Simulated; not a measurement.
# Pt: two normal modes frozen in

A grid of calculations on Pt (P6_3/mmc, No. 194; 2 atoms in the cell), to see where the energy is lowest and how it rises around there.

Program: an electronic-structure code. Level of theory: DFT PBE, scalar-relativistic, plane waves, PAW. These are calculated values, not measurements.

1 further run of the same task is left out (set aside as unsound or not needed).

**1. Starting point**

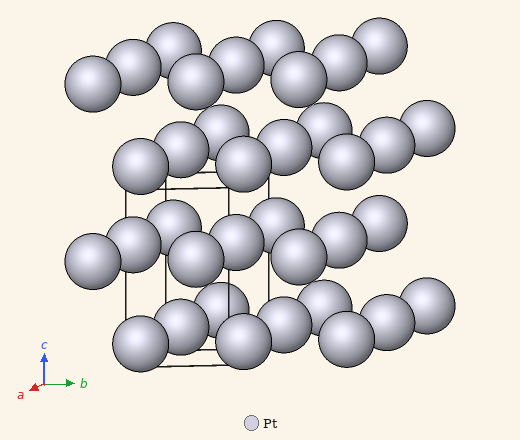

Start, viewed slightly off an axis; platinum light grey. 3×3×2 cells are drawn.

Structure file:

```
Pt
1.0
     2.76067    0.00000    0.00000
    -1.38033    2.39081    0.00000
     0.00000    0.00000    4.79213
Pt
2
Cartesian
  1.3803 0.7969 3.5941
  0.0000 1.5939 1.1980
```

The structure comes from the Materials Project (structure only).

**2. Quick check of gap, pressure and forces**

Contents of input.yaml:

```yaml
crystal:
  lattice:
    - [2.7606656158, 0.0, 0.0]
    - [-1.3803328079, 2.3908065546, 0.0]
    - [0.0, 0.0, 4.792134]
  atoms:
    - { symbol: Pt, position: [0.66666667, 0.33333333, 0.75] }
    - { symbol: Pt, position: [0.33333333, 0.66666667, 0.25] }
basis:
  ecutwfc: 420
kpoints:
  mp_grid: { grid: [9, 9, 4] }
hamiltonian:
  xc: pbe
scf:
  occupations: { method: gaussian, width: 0.1 }
output:
  forces: true
  stress: true
  eigenvalues: true
```

Started as:

```sh
dft run input.yaml --threads 1 --pin off --max-ram 2048MiB --backend cpu --events-out ev --progress --plain --runs-dir out
```

The program printed, cut to the lines that bear on the results:

```text
Warning: RAYON_NUM_THREADS=1 ignored (pool sized by the plan → 1); use --threads N
[...]
Pseudopotentials: kind: paw
Pseudopotential: Pt, paw, valence charge 18, recommended cutoff 420 eV (normal), Pt.paw
Functional definition: PBE
[...]
Crystal: 2 atoms, lattice volume = 31.629 Å³
Basis set: ecut = 420 eV, 623 PW (Γ), exchange–correlation on 40×40×72 points (8 copies of the dense FFT grid, shifted against one another)
Bands: 22, of which v1, the nominal top of the filled ones, is band 18 counted from 1 (17 counted from 0)
Symmetry: 24 space group operations
Space group: P63/mmc (ITA 194), of the structure as read, at distance tolerance 3.2e-5 Å
k-points: 36 of 324
[...]
SCF iter   6: F=-25045.918363 eV  HF=-25045.918363 eV  |F-HF|=5.42e-10  |Δ(HF+E_count)|=  9.50e-10  Δρ=4.57e-6  dr2=4.04e-9  ethr=2.78e-10  ⟨swp⟩=4.0  Hψ=2592  notcnv=0
[...]
SCF converged after 6 iterations
Free energy (F): -25045.918363 eV
[...]
E sigma→0 (E₀):  -25045.906015 eV
Entropy (-TS):   -0.024696 eV (-12.348 meV/atom)
Fermi energy:    21.926112 eV
[...]
--- Forces (eV/Å), atoms counted from 1 ---
  atom   1  Pt     0.00000000     0.00000000    -0.00000000
  atom   2  Pt     0.00000000    -0.00000000     0.00000000
[...]
--- Stress (GPa, compression-positive) ---
       -0.991292       0.000000      -0.000000
        0.000000      -0.991292      -0.000000
       -0.000000      -0.000000      -0.442492
  P = ⅓ Tr σ = -0.8084 GPa (-8.084 kbar)
--- Band table (eV; the first three rows and the last of 36) ---
[... band rows left out ...]
[...]
```

Run time: 1.6 s. Hardware: 1 thread of Arm Neoverse V1, shared host; peak memory 0.28 GiB.

The probe gives pressure -0.8 GPa, largest force 0.00 eV/Å, gap on this mesh none (metal). By this gap the next run takes a mesh of 18×18×10.

**3. Relaxing cell and atoms**

input.yaml: that of step 2 with these lines changed.

```diff
@@ -11,3 +11,3 @@
 kpoints:
-  mp_grid: { grid: [9, 9, 4] }
+  mp_grid: { grid: [18, 18, 10] }
 hamiltonian:
@@ -20 +20,6 @@
   eigenvalues: true
+relax:
+  adjacent_minimum: "off"
+  f_tol: 0.005
+  max_steps: 80
+  cell: { stress_tol: 0.05 }
```

Started as:

```sh
dft run input.yaml --threads 1 --pin off --max-ram 2048MiB --backend cpu --events-out ev --progress --plain --runs-dir out
```

The program printed:

```text
Warning: RAYON_NUM_THREADS=1 ignored (pool sized by the plan → 1); use --threads N
Engine: dft, aarch64-unknown-linux-gnu
Pseudopotentials: kind: paw
Pseudopotential: Pt, paw, valence charge 18, recommended cutoff 420 eV (normal), Pt.paw
Functional definition: PBE
  parameter kappa = 0.804
  parameter beta = 0.06672455060314922
  exchange = pbe_x(kappa = kappa, mu = beta*pi^2/3)
  correlation = pbe_c(beta = beta)
Crystal: 2 atoms, lattice volume = 31.629 Å³
Basis set: ecut = 420 eV, 623 PW (Γ), exchange–correlation on 40×40×72 points (8 copies of the dense FFT grid, shifted against one another)
Bands: 22, of which v1, the nominal top of the filled ones, is band 18 counted from 1 (17 counted from 0)
Symmetry: 24 space group operations
Space group: P63/mmc (ITA 194), of the structure as read, at distance tolerance 3.2e-5 Å
k-points: 222 of 3240
Non-local potential: Pt, projectors of the file, l = 0: 3, l = 1: 2, l = 2: 2, l = 3: 1
PAW form: soft (Blöchl's): semilocal exchange-correlation on the pseudo side does not see the compensation charge
PAW one-centre angular grid: Pt, 590 points (default); XC on 64 Gauss nodes
Initial density: superposition of atomic densities (neutral atoms: chi_scale 0, normalization atom), corrected by the library's trained network
Initial wavefunctions: pseudopotential atomic-orbital guess
Functional: x = pbe(κ = 0.804, μ = 0.2195149727645171), c = pbe(β = 0.06672455060314922)
SCF iter   1: F=—  HF=-25045.920955 eV  |F-HF|=—  |Δ(HF+E_count)|=         —  Δρ=7.97e-3  dr2=6.02e-3  ethr=1.77e-3  ⟨swp⟩=4.9  Hψ=18650  notcnv=0
preconditioner: auto → Kerker (q_TF=auto, 2.788 Å⁻¹)  [metal: Δε(μ)=0.009 eV  Ē_g=9.030 eV  σ=0.100 eV  W_gap=0.05  n_scr=10 (ndim 8)  ℏωp=29.5 eV  f_vac=0.000  D(μ)=3.68/eV (n_scr^D=42)]
SCF iter   2: F=—  HF=-25045.922713 eV  |F-HF|=—  |Δ(HF+E_count)|=   1.76e-3  Δρ=3.90e-3  dr2=1.46e-3  ethr=1.67e-5  ⟨swp⟩=2.1  Hψ=8314  notcnv=0
SCF iter   3: F=—  HF=-25045.923041 eV  |F-HF|=—  |Δ(HF+E_count)|=   3.29e-4  Δρ=5.44e-4  dr2=3.67e-5  ethr=4.06e-6  ⟨swp⟩=2.5  Hψ=7950  notcnv=0
SCF iter   4: F=—  HF=-25045.923069 eV  |F-HF|=—  |Δ(HF+E_count)|=   2.82e-5  Δρ=7.87e-5  dr2=1.33e-6  ethr=1.02e-7  ⟨swp⟩=2.2  Hψ=6593  notcnv=0
SCF iter   5: F=—  HF=-25045.923070 eV  |F-HF|=—  |Δ(HF+E_count)|=   2.57e-7  Δρ=2.17e-5  dr2=1.31e-7  ethr=3.69e-9  ⟨swp⟩=2.0  Hψ=8181  notcnv=0
SCF iter   6: F=-25045.923070 eV  HF=-25045.923070 eV  |F-HF|=4.62e-10  |Δ(HF+E_count)|=   1.87e-9  Δρ=5.79e-6  dr2=5.83e-9  ethr=2.78e-10  ⟨swp⟩=4.0  Hψ=16081  notcnv=0
SCF 1 converged in 6 iterations: F = -25045.923070 eV  dr2 = 5.83e-9
relax step   1: F+E_penalty+E_count = -25045.92306968 eV  Δ(F+E_penalty+E_count) = +0.000e0 eV  max|allowed force component| = 9.252e-17 eV/Å  Δτ_max = 0.0000 Å  P = -0.870 GPa  Ω = 31.629 Å³  (6 SCF iters, dr2 threshold 1.00e-7 eV, accepted)
Crystal: 2 atoms, lattice volume = 31.268 Å³
Basis set: ecut = 420 eV, 597 PW (Γ), exchange–correlation on 40×40×72 points (8 copies of the dense FFT grid, shifted against one another)
Initial density: handed on by an earlier stage of this run
Initial wavefunctions: those handed on with the density
iter 1 solved again at ethr=5.74e-7 eV; its pass at ethr=3.10e-3 eV (dr2=2.07e-4 eV) is discarded
SCF iter   1: F=—  HF=-25045.922191 eV  |F-HF|=—  |Δ(HF+E_count)|=         —  Δρ=8.86e-4  dr2=1.67e-4  ethr=5.74e-7  ⟨swp⟩=2.5  Hψ=26977  notcnv=0
preconditioner: auto → Kerker (q_TF=auto, 2.793 Å⁻¹)  [metal: Δε(μ)=0.002 eV  Ē_g=9.134 eV  σ=0.100 eV  W_gap=0.01  n_scr=10 (ndim 8)  ℏωp=29.7 eV  f_vac=0.000  D(μ)=3.81/eV (n_scr^D=42)]
SCF iter   2: F=—  HF=-25045.922163 eV  |F-HF|=—  |Δ(HF+E_count)|=   2.78e-5  Δρ=5.12e-4  dr2=5.06e-5  ethr=4.63e-7  ⟨swp⟩=1.0  Hψ=4884  notcnv=0
SCF iter   3: F=—  HF=-25045.922155 eV  |F-HF|=—  |Δ(HF+E_count)|=   8.09e-6  Δρ=8.16e-5  dr2=1.95e-6  ethr=1.41e-7  ⟨swp⟩=2.0  Hψ=6906  notcnv=0
iter 4 did not close the SCF: its close was put off for the readings that it lacked (scf_convergence_deferred on its scf_iter line)
SCF iter   4: F=-25045.922155 eV  HF=-25045.922155 eV  |F-HF|=1.54e-8  |Δ(HF+E_count)|=   2.15e-7  Δρ=2.21e-5  dr2=9.63e-8  ethr=5.42e-9  ⟨swp⟩=2.1  Hψ=6605  notcnv=0
iter 5 did not close the SCF: its close was put off for the readings that it lacked (scf_convergence_deferred on its scf_iter line)
SCF iter   5: F=-25045.922155 eV  HF=-25045.922155 eV  |F-HF|=9.68e-10  |Δ(HF+E_count)|=   2.87e-8  Δρ=4.15e-6  dr2=3.77e-9  ethr=2.68e-10  ⟨swp⟩=2.2  Hψ=6808  notcnv=0
SCF iter   6: F=-25045.922155 eV  HF=-25045.922155 eV  |F-HF|=3.64e-11  |Δ(HF+E_count)|=   1.20e-9  Δρ=8.30e-7  dr2=1.66e-10  ethr=1.05e-11  ⟨swp⟩=1.4  Hψ=12501  notcnv=0
SCF 2 converged in 6 iterations: F = -25045.922155 eV  dr2 = 1.66e-10
relax step   2: F+E_penalty+E_count = -25045.92215458 eV  Δ(F+E_penalty+E_count) = +9.151e-4 eV  max|allowed force component| = 4.626e-17 eV/Å  Δτ_max = 0.0000 Å  P = +1.887 GPa  Ω = 31.268 Å³  energy of the carried Pulay correction = +1.536e-4 eV  (6 SCF iters, dr2 threshold 2.00e-7 eV, rejected (line search))
Crystal: 2 atoms, lattice volume = 31.512 Å³
iter 1 solved again at ethr=1.49e-7 eV; its pass at ethr=3.10e-3 eV (dr2=5.36e-5 eV) is discarded
SCF iter   1: F=—  HF=-25045.923479 eV  |F-HF|=—  |Δ(HF+E_count)|=         —  Δρ=5.79e-4  dr2=7.49e-5  ethr=1.49e-7  ⟨swp⟩=3.2  Hψ=26142  notcnv=0
preconditioner: auto → Kerker (q_TF=auto, 2.790 Å⁻¹)  [metal: Δε(μ)=0.002 eV  Ē_g=9.063 eV  σ=0.100 eV  W_gap=0.01  n_scr=10 (ndim 8)  ℏωp=29.6 eV  f_vac=0.000  D(μ)=3.82/eV (n_scr^D=42)]
SCF iter   2: F=—  HF=-25045.923468 eV  |F-HF|=—  |Δ(HF+E_count)|=   1.11e-5  Δρ=3.43e-4  dr2=2.43e-5  ethr=1.49e-7  ⟨swp⟩=1.1  Hψ=5148  notcnv=0
SCF iter   3: F=—  HF=-25045.923464 eV  |F-HF|=—  |Δ(HF+E_count)|=   3.92e-6  Δρ=4.29e-5  dr2=4.29e-7  ethr=6.74e-8  ⟨swp⟩=2.3  Hψ=6875  notcnv=0
SCF iter   4: F=—  HF=-25045.923463 eV  |F-HF|=—  |Δ(HF+E_count)|=   1.52e-6  Δρ=1.17e-5  dr2=2.47e-8  ethr=1.19e-9  ⟨swp⟩=2.3  Hψ=7067  notcnv=0
SCF iter   5: F=—  HF=-25045.923463 eV  |F-HF|=—  |Δ(HF+E_count)|=   1.11e-8  Δρ=2.06e-6  dr2=9.54e-10  ethr=6.86e-11  ⟨swp⟩=2.5  Hψ=7090  notcnv=0
SCF iter   6: F=—  HF=-25045.923463 eV  |F-HF|=—  |Δ(HF+E_count)|=  2.98e-10  Δρ=4.52e-7  dr2=4.73e-11  ethr=2.65e-12  ⟨swp⟩=2.2  Hψ=6283  notcnv=0
SCF iter   7: F=-25045.923463 eV  HF=-25045.923463 eV  |F-HF|=7.28e-12  |Δ(HF+E_count)|=  1.82e-11  Δρ=8.76e-8  dr2=1.80e-12  ethr=1.00e-12  ⟨swp⟩=5.0  Hψ=20266  notcnv=0
SCF 3 converged in 7 iterations: F = -25045.923463 eV  dr2 = 1.80e-12
relax step   3: F+E_penalty+E_count = -25045.92346288 eV  Δ(F+E_penalty+E_count) = -3.932e-4 eV  max|allowed force component| = 7.401e-17 eV/Å  Δτ_max = 0.0000 Å  P = -0.004 GPa  Ω = 31.512 Å³  energy of the carried Pulay correction = +4.918e-5 eV  (7 SCF iters, accepted)
Crystal: 2 atoms, lattice volume = 31.510 Å³
iter 1 solved again at ethr=1.07e-9 eV; its pass at ethr=3.10e-3 eV (dr2=3.86e-7 eV) is discarded
SCF iter   1: F=—  HF=-25045.923469 eV  |F-HF|=—  |Δ(HF+E_count)|=         —  Δρ=3.79e-5  dr2=1.25e-7  ethr=1.07e-9  ⟨swp⟩=2.0  Hψ=23059  notcnv=0
SCF iter   2: F=—  HF=-25045.923465 eV  |F-HF|=—  |Δ(HF+E_count)|=   3.56e-6  Δρ=1.82e-5  dr2=2.82e-8  ethr=3.48e-10  ⟨swp⟩=1.0  Hψ=4884  notcnv=0
iter 3 did not close the SCF: its close was put off for the readings that it lacked (scf_convergence_deferred on its scf_iter line)
SCF iter   3: F=-25045.923465 eV  HF=-25045.923465 eV  |F-HF|=8.00e-11  |Δ(HF+E_count)|=   4.64e-9  Δρ=2.11e-6  dr2=5.99e-10  ethr=7.84e-11  ⟨swp⟩=1.9  Hψ=6767  notcnv=0
iter 4 did not close the SCF: its close was put off for the readings that it lacked (scf_convergence_deferred on its scf_iter line)
SCF iter   4: F=-25045.923465 eV  HF=-25045.923465 eV  |F-HF|=3.64e-12  |Δ(HF+E_count)|=  1.35e-10  Δρ=3.58e-7  dr2=2.68e-11  ethr=1.67e-12  ⟨swp⟩=2.2  Hψ=7458  notcnv=0
iter 5 did not close the SCF: its close was put off for the readings that it lacked (scf_convergence_deferred on its scf_iter line)
SCF iter   5: F=-25045.923465 eV  HF=-25045.923465 eV  |F-HF|=7.28e-12  |Δ(HF+E_count)|=  3.64e-12  Δρ=9.01e-8  dr2=2.08e-12  ethr=1.00e-12  ⟨swp⟩=1.0  Hψ=4884  notcnv=0
iter 6 did not close the SCF: its close was put off for the readings that it lacked (scf_convergence_deferred on its scf_iter line)
SCF iter   6: F=-25045.923465 eV  HF=-25045.923465 eV  |F-HF|=7.28e-12  |Δ(HF+E_count)|=  7.28e-12  Δρ=2.06e-8  dr2=5.83e-14  ethr=1.00e-12  ⟨swp⟩=1.0  Hψ=4884  notcnv=0
SCF iter   7: F=-25045.923465 eV  HF=-25045.923465 eV  |F-HF|=7.28e-12  |Δ(HF+E_count)|=  7.28e-12  Δρ=2.51e-9  dr2=9.36e-16  ethr=1.00e-12  ⟨swp⟩=1.0  Hψ=10656  notcnv=0
SCF 4 converged in 7 iterations: F = -25045.923465 eV  dr2 = 9.36e-16
relax step   4: F+E_penalty+E_count = -25045.92346510 eV  Δ(F+E_penalty+E_count) = -2.219e-6 eV  max|allowed force component| = 1.480e-16 eV/Å  Δτ_max = 0.0000 Å  P = +0.010 GPa  Ω = 31.510 Å³  energy of the carried Pulay correction = +4.984e-5 eV  (7 SCF iters, dr2 threshold 7.78e-9 eV, accepted)
Basis set: ecut = 420 eV, 597 PW (Γ), exchange–correlation on 40×40×64 points (8 copies of the dense FFT grid, shifted against one another)
Initial wavefunctions: pseudopotential atomic-orbital guess (no wavefunctions were taken with the density)
iter 1 solved again at ethr=7.19e-9 eV; its pass at ethr=3.10e-3 eV (dr2=2.59e-6 eV) is discarded
SCF iter   1: F=—  HF=-25045.923430 eV  |F-HF|=—  |Δ(HF+E_count)|=         —  Δρ=1.03e-5  dr2=5.89e-9  ethr=7.19e-9  ⟨swp⟩=3.5  Hψ=33924  notcnv=0
SCF iter   2: F=—  HF=-25045.923415 eV  |F-HF|=—  |Δ(HF+E_count)|=   1.59e-5  Δρ=5.63e-6  dr2=1.57e-9  ethr=1.64e-11  ⟨swp⟩=2.0  Hψ=8610  notcnv=0
iter 3 did not close the SCF: its close was put off for the readings that it lacked (scf_convergence_deferred on its scf_iter line)
SCF iter   3: F=-25045.923415 eV  HF=-25045.923415 eV  |F-HF|=3.64e-12  |Δ(HF+E_count)|=  5.17e-10  Δρ=4.75e-7  dr2=1.82e-11  ethr=4.35e-12  ⟨swp⟩=3.0  Hψ=8932  notcnv=0
iter 4 did not close the SCF: its close was put off for the readings that it lacked (scf_convergence_deferred on its scf_iter line)
SCF iter   4: F=-25045.923415 eV  HF=-25045.923415 eV  |F-HF|=1.82e-11  |Δ(HF+E_count)|=  2.55e-11  Δρ=1.28e-7  dr2=1.42e-12  ethr=1.00e-12  ⟨swp⟩=1.0  Hψ=4884  notcnv=0
iter 5 did not close the SCF: its close was put off for the readings that it lacked (scf_convergence_deferred on its scf_iter line)
SCF iter   5: F=-25045.923415 eV  HF=-25045.923415 eV  |F-HF|=3.64e-12  |Δ(HF+E_count)|=  1.46e-11  Δρ=2.19e-8  dr2=6.24e-14  ethr=1.00e-12  ⟨swp⟩=1.0  Hψ=4884  notcnv=0
iter 6 did not close the SCF: its close was put off for the readings that it lacked (scf_convergence_deferred on its scf_iter line)
SCF iter   6: F=-25045.923415 eV  HF=-25045.923415 eV  |F-HF|=3.64e-12  |Δ(HF+E_count)|=  3.64e-12  Δρ=4.56e-9  dr2=2.93e-15  ethr=1.00e-12  ⟨swp⟩=1.0  Hψ=4884  notcnv=0
SCF iter   7: F=-25045.923415 eV  HF=-25045.923415 eV  |F-HF|=1.09e-11  |Δ(HF+E_count)|=    0.00e0  Δρ=5.87e-10  dr2=6.13e-17  ethr=1.00e-12  ⟨swp⟩=2.0  Hψ=13985  notcnv=0
SCF 5 converged in 7 iterations: F = -25045.923415 eV  dr2 = 6.13e-17
relax step   5: F+E_penalty+E_count = -25045.92341451 eV  Δ(F+E_penalty+E_count) = +5.059e-5 eV  max|allowed force component| = 1.295e-16 eV/Å  Δτ_max = 0.0000 Å  P = +0.011 GPa  Ω = 31.510 Å³  stress off target by 2.49e-2 GPa  SCF on the basis re-selected at this cell (its energy is not comparable with the rows above)  (7 SCF iters)
basis re-selected at this cell: Δ(F+E_penalty+E_count) = +5.059e-5 eV, ΔP = +0.001 GPa vs the last step (what re-selecting the basis moved, of the pressure what is left beyond the Pulay correction that the steps carried, after the strain that the cell walked since its last selection, with what the two solves' SCF thresholds leave and, on support functions, any second-order correction that the steps lacked; it is no measure of the basis error at this ecutwfc). The dense FFT grid was sized anew with the basis: this SCF ran on 20×20×32 points, the steps before it on 20×20×36, so part of this shift can come from that change (see relax.cell in the input reference). This SCF's stress stands 2.49e-2 GPa from its target on what of the cell is left free (relax.cell.stress_tol is 5.00e-2 GPa) and its largest allowed force component is 1.30e-16 eV/Å (relax.f_tol is 5.00e-3 eV/Å): within both
SCF converged after 7 iterations
Free energy (F): -25045.923415 eV
Harris-Foulkes:  -25045.923415 eV  (|F-HF|=1.09e-11)
Internal energy: -25045.904300 eV  (E = F + TS)
E sigma→0 (E₀):  -25045.913857 eV
Entropy (-TS):   -0.019114 eV (-9.557 meV/atom)
Fermi energy:    22.044737 eV
--- Per-component energies (eV) ---
  E_band       = -296.925562
  E_kinetic    = 1274.006059
  E_local      = -3043.853294  (includes V_loc(G=0)·N_el)
  E_nonlocal   = 399.760074
  E_hartree    = 1127.431932
  E_xc         = -523.083161
  E_vxc        = -605.037150  (∫ρ·V_xc dr)
  E_paw        = -18907.853279  (= ΣΔE_a)
  E_vpaw       = -576.665515  (= ΣTr[D̂ρ^β])
  E_aug_tail   = 0.000401  (compensation charges beyond the density's cutoff)
  E_ewald      = -5372.313032
  E_smearing   = -0.019114  (= −TS)
  E_closure    = 0.000000  (closes the sum)
  Σ components = -25045.923415   (vs F -25045.923415, Δ=0.00e0)
--- Forces (eV/Å), atoms counted from 1 ---
  atom   1  Pt    -0.00000000    -0.00000000    -0.00000000
  atom   2  Pt    -0.00000000     0.00000000     0.00000000
  max |Σ_I F_I| component: 3.70e-17 eV/Å
--- Stress (GPa, compression-positive) ---
        0.024851      -0.000000      -0.000000
       -0.000000       0.024851      -0.000000
       -0.000000      -0.000000      -0.016421
  P = ⅓ Tr σ = 0.0111 GPa (0.111 kbar)
--- Band table (eV; the first three rows and the last of 222) ---
  k-point 0: bands = ["-76.2654", "-76.2459", "-30.5497", "-30.3587", "-30.3587", "-30.3181", "-30.3181", "-30.2158", "12.3186", "14.9661", "18.1005", "18.6119", "18.6119", "18.9807", "18.9807", "20.2303", "20.2303", "21.3192", "21.8247", "21.8247", "26.7696", "37.1320"]
  k-point 1: bands = ["-76.2649", "-76.2464", "-30.5417", "-30.3578", "-30.3578", "-30.3191", "-30.3191", "-30.2241", "12.4048", "14.9546", "18.0785", "18.5984", "18.5984", "18.9553", "18.9553", "20.2945", "20.2945", "20.9036", "21.8075", "21.8075", "27.3446", "36.7931"]
  k-point 2: bands = ["-76.2636", "-76.2478", "-30.5184", "-30.3549", "-30.3549", "-30.3220", "-30.3220", "-30.2483", "12.6566", "14.9050", "18.0224", "18.5711", "18.5711", "18.8865", "18.8865", "20.0208", "20.4691", "20.4691", "21.7502", "21.7502", "28.7132", "36.3608"]
  k-point 221: bands = ["-76.2287", "-76.2287", "-30.6318", "-30.6318", "-30.6057", "-30.6057", "-30.3030", "-30.3030", "16.9511", "16.9511", "17.5475", "17.5475", "18.3838", "18.3838", "19.6407", "19.6407", "21.8777", "21.8777", "28.6280", "28.6280", "28.6530", "28.6530"]
--- Relaxed structure (4 steps of the walk, 3 accepted, 1 SCFs on fresh bases) ---
  F+E_penalty+E_count = -25045.92341451 eV   max|allowed force component| = 1.295e-16 eV/Å   (the final SCF, on the basis selected at the relaxed cell)
  cell:  # Å, volume = 31.5096 Å³
    - [2.7585396153355686, 1.1208150835016502e-33, 2.2416301670033007e-34]
    - [-1.3792698076677843, 2.388965384226356, -1.3331688653922712e-19]
    - [-3.891160188805559e-34, -2.6722044220792896e-19, 4.781382996360003]
  atoms:
    - { symbol: Pt, position: [0.6666666666666667, 0.33333333333333337, 0.75] }
    - { symbol: Pt, position: [0.33333333333333337, 0.6666666666666667, 0.25] }
```

Run time: 34 s. Hardware: 1 thread of Arm Neoverse V1, shared host; peak memory 0.4 GiB.

Step by step:

```
step  E - E(step 1) (eV/cell)  largest force component (eV/Å)  pressure (GPa)  volume (Å³)
   1                   0.0000                          0.0000           -0.87        31.63
   2                   0.0009                          0.0000            1.89        31.27
   3                  -0.0004                          0.0000            0.00        31.51
   4                  -0.0004                          0.0000            0.01        31.51
   5                  -0.0003                          0.0000            0.01        31.51
```

Step 1 is the start. Step 5 repeats the geometry before it on a plane-wave basis chosen anew for that cell, so its energy need not be comparable with the rows above. Step 2 was tried and not accepted.

|  | before | after | change |
| --- | --- | --- | --- |
| a (Å) | 2.761 | 2.759 | -0.1 % |
| b (Å) | 2.761 | 2.759 | -0.1 % |
| c (Å) | 4.792 | 4.781 | -0.2 % |
| volume (Å³/atom) | 15.81 | 15.75 | -0.4 % |
| shortest distance (Å) | 2.761 | 2.759 | -0.1 % |
| space group (0.01 Å) | P6_3/mmc | P6_3/mmc | same |

The run keeps the 24 symmetry operations of the start, so it could not have lowered the symmetry.

(Part 1 of 3 ends here.)
